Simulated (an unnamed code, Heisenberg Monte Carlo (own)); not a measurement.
## Nickel: the spin model worked by hand

Given the computed couplings of Nickel, work out by hand what they imply, and check the program's own numbers.

Program: the unnamed code. Level of theory: PBEsol; plane-wave spin-polarised DFT, collinear, default PAW files, exchange couplings from one run's states. Results are calculated unless marked as measured.

In doubt: couplings from runs with rigid moments are approximate, which bears on exchange couplings and what follows from them.

### Step 1. Starting point

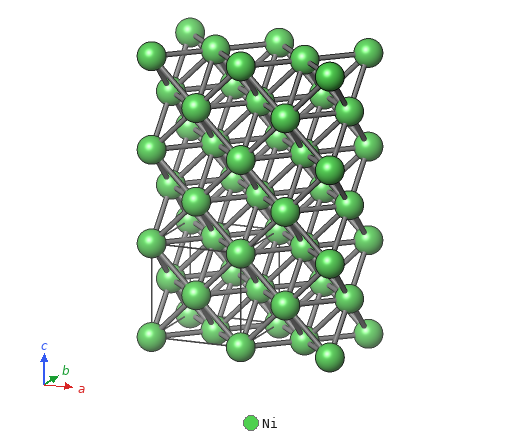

Start, viewed slightly off an axis; nickel green. 2×1×3 cells are drawn. This picture shows the conventional cell, with its axes. Some periodic images of atoms are drawn too.

### Step 2. The couplings

The input, input.yaml:

```yaml
crystal:
  lattice:
    - [0.0, 1.761935, 1.761935]
    - [1.761935, 0.0, 1.761935]
    - [1.761935, 1.761935, 0.0]
  atoms:
    - { symbol: Ni, position: [0.0, 0.0, 0.0], spin: 0.6 }
magnetization:
  spin_polarized: true
kpoints:
  mp_grid: { grid: [16, 16, 16] }
  band_path:
    path:
      - [0.0, 0.0, 0.0]
      - [0.5, 0.0, 0.5]
      - [0.625, 0.25, 0.625]
      - [0.375, 0.375, 0.75]
      - [0.0, 0.0, 0.0]
      - [0.5, 0.5, 0.5]
      - [0.5, 0.25, 0.75]
    npoints: 11
hamiltonian:
  xc: pbesol
scf:
  occupations: { method: fermi_dirac, width: 0.1 }
  lower_state_search: "off"
output:
  write_bands: true
  eigenstates:
    nscf_kmesh: { grid: [16, 16, 16] }
    top_band: c13
    exchange_couplings: { magnetic: [{ species: Ni }], moments: rigid }
checkpoint:
  read: ground.run
```

The run is started by

```console
$ dft run input.yaml --threads 4 --pin off --max-ram 8192MiB --backend cpu --events-out ev --progress --plain --runs-dir out
```

Numbers of over 12 decimals in the logs are rounded to 6 here.

The log of the run:

```text
[...]
k-point 0 ↑: bands = [... 5 lower, 15.4535, 15.4535, 15.4535, 16.6150, 16.6150, 41.2751, 45.1939, 45.1939, ... 1 higher]
  k-point 1 ↑: bands = [... 5 lower, 15.4136, 15.4878, 15.4878, 16.6005, 16.6005, 40.7544, 43.3765, 44.7829, ... 1 higher]
  k-point 2 ↑: bands = [... 5 lower, 15.3084, 15.5741, 15.5741, 16.5729, 16.5729, 38.3949, 42.3173, 44.0795, ... 1 higher]
  k-point 144 ↓: bands = [... 5 lower, 15.3636, 15.3636, 17.1320, 18.2435, 25.6606, 25.6606, 27.9102, 28.8958, ... 1 higher]
[key lines of the parts left out:]
SCF converged after 2 iterations
Magnetization: 0.6105 μB (9.3053 up, 8.6947 down)
Free energy (F): -5804.981929 eV
Fermi energy:    17.863636 eV
```

Run time: 4 s. Hardware: 4 threads of Arm Neoverse V2, shared host; peak memory 0.3 GiB; 14 s of CPU time.

This run about the ferromagnetic state, at rigid moments, gave the couplings below. The convention is E = −Σ J_ij e_i·e_j over ordered pairs of unit vectors, so every pair counts twice and J > 0 favours parallel moments. The Ni atoms that carry the moments see the same couplings, so one of them stands for all; s is +1 for neighbours whose moment is parallel in this state and −1 for opposed ones.

```
distance (Å)  neighbours z   s  J (meV)
        2.49            12  +1        3
        3.52             6  +1   -0.072
        4.32            24  +1    0.376
        4.98            12  +1   0.0709
        5.57            24  +1   0.0346
        6.10             8  +1  -0.0253
        6.59            48  +1   0.0732
```

Shells beyond 6.59 Å are left out: from this cut on the running sum stays, over the next shells, within 2.5 % of the sum out to 10.0 Å, so closeness to the program's value is partly built in; the exercise shows the formula.

### Step 3. The molecular field

Replace the neighbours of one spin by their thermal mean, ⟨e_j⟩ = s_j m ẑ. Since each pair enters the energy twice, the spin feels E = −h e_z with h = 2 J₀ m and J₀ = Σ z s J. A classical unit vector in this field has m = L(h/k_BT), and the Langevin function starts as L(x) ≈ x/3. A solution with m ≠ 0 first appears where 2 J₀/(3 k_BT) = 1.

| distance (Å) | z × s × J | term (meV) | running J₀ (meV) | 2 J₀/3k_B (K) |
| --- | --- | --- | --- | --- |
| 2.49 | 12 × (+1) × (3) | 36 | 36 | 279 |
| 3.52 | 6 × (+1) × (-0.072) | -0.432 | 35.6 | 275 |
| 4.32 | 24 × (+1) × (0.376) | 9.02 | 44.6 | 345 |
| 4.98 | 12 × (+1) × (0.0709) | 0.851 | 45.4 | 352 |
| 5.57 | 24 × (+1) × (0.0346) | 0.830 | 46.3 | 358 |
| 6.10 | 8 × (+1) × (-0.0253) | -0.202 | 46.1 | 356 |
| 6.59 | 48 × (+1) × (0.0732) | 3.51 | 49.6 | 384 |

With k_B = 0.08617 meV/K: T = 2 × 49.58 / (3 × 0.08617) = 384 K. The program, summing all shells, gives 383 K.

### Step 4. A magnon energy

A small precession e_i ∝ exp(iq·R_i) about the ferromagnet obeys ħω(q) = (2g/μ)[J(0) − J(q)], without damping, with g = 2, μ = 0.6109 the moment in Bohr magnetons that a rotation carries, and J(q) = Σ J cos(q·R). At the point X, q = (0.500, 0.000, 0.500) in fractions of the reciprocal vectors:

| distance (Å) | z | Σ cos(q·R) | (z − Σ cos) × J (meV) |
| --- | --- | --- | --- |
| 2.49 | 12 | -4.00 | 48 |
| 3.52 | 6 | 6.00 | 0 |
| 4.32 | 24 | -8.00 | 12.0 |
| 4.98 | 12 | 12.00 | 0 |
| 5.57 | 24 | -8.00 | 1.11 |
| 6.10 | 8 | 8.00 | 0 |
| 6.59 | 48 | -16.00 | 4.68 |

The sum is 65.8 meV, so ħω = 4 × 65.82 / 0.6109 = 431 meV. The program's branch has 418 meV there.

### Step 5. Summary of results

| Quantity | Value |
| --- | --- |
| J₀ from the table | 49.6 meV |
| mean-field temperature by hand | 384 K |
| mean-field temperature of the program | 383 K |
| magnon at X, by hand and by the program | 431 and 418 meV |

**Reading.** The table gives J₀ = 49.6 meV and a mean-field temperature of 384 K, 0.19 % from the program's value. Summed by distance, the neighbours at 2.49 Å support the order most, with 36 meV. Fluctuations lower the estimate: 333 K by Tyablikov, 294 K by Monte Carlo (own code), smoothed heat-capacity peak and 327 K by its susceptibility peak, against 383 K in mean field.

**Limits.** In sibling runs with other settings (the functional; 0 of 2 at rigid moments) the mean-field temperature, where this order stays the lowest by its couplings, runs from 503 to 918 K. This exercise is set only for crystals whose listed pairs give the program's mean-field value within 4 %, so that agreement is no test of the method. Temperatures are for classical spins of fixed length. Couplings at rigid moments can miss size and sign. The cell is a database entry; whether it is the phase that this substance takes at low temperature was not checked, so the results belong to this structure alone. The program's own search for lower states was off in the run that this rests on.

[Logs and program files are shortened in this print: banners, set-up blocks, solver, clock and traceback lines can be left out without a mark of their own.]

[Logs are printed without paths, hosts, clocks, repeated set-up lines and the standing remarks that a program may print on its own settings, such as how far it seeks lower states.]

[Hosts, paths, dates, database ids (printed as entryN), source tags and the programs' standing remarks are cut or masked in the printed files.]

[Where a cell is said to come from a database of computed structures, the database is the Materials Project.]
